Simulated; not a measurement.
# Zr₂S: crystal structure

Zr₂S in the orthorhombic space group Pnnm, with a = 12.213 Å, b = 15.130 Å and c = 3.509 Å. This is the relaxed structure, by PBEsol.

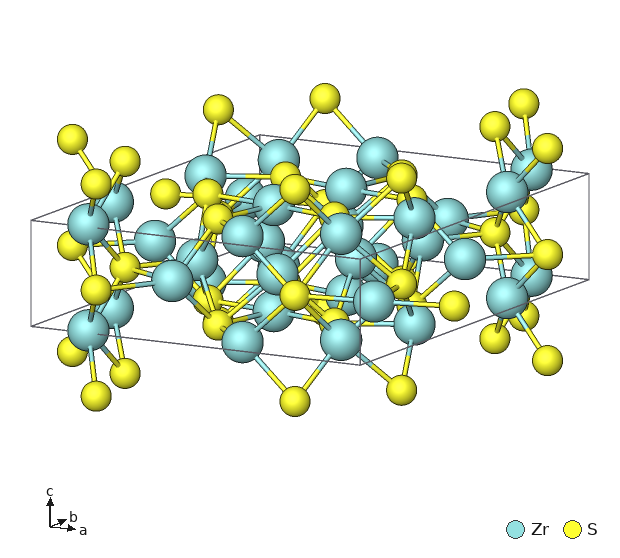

Thin lines mark the conventional cell. Atoms beyond the cell are drawn where they complete the neighbours of those inside.

Of the 24 Zr atoms in the cell, 12 have four S neighbours, 2.60–2.84 Å away. 8 have three S neighbours, 2.63–2.81 Å away. The other 4 have five S neighbours, 2.61–2.66 Å away. The bonds link all atoms into one three-dimensional net.

The conventional cell holds 12 formula units in 648.4 Å³, which makes a density of 6.59 g/cm³. The structure is taken as given: this run doesn't tell whether it is the form that the compound takes at room conditions.

Cost of the run (cell relaxation, PBEsol, Zr2S, 36 atoms, k-mesh 3×3×11, cutoff 420 eV): 12 min of wall time on 4 threads of Arm Neoverse V1, shared host.
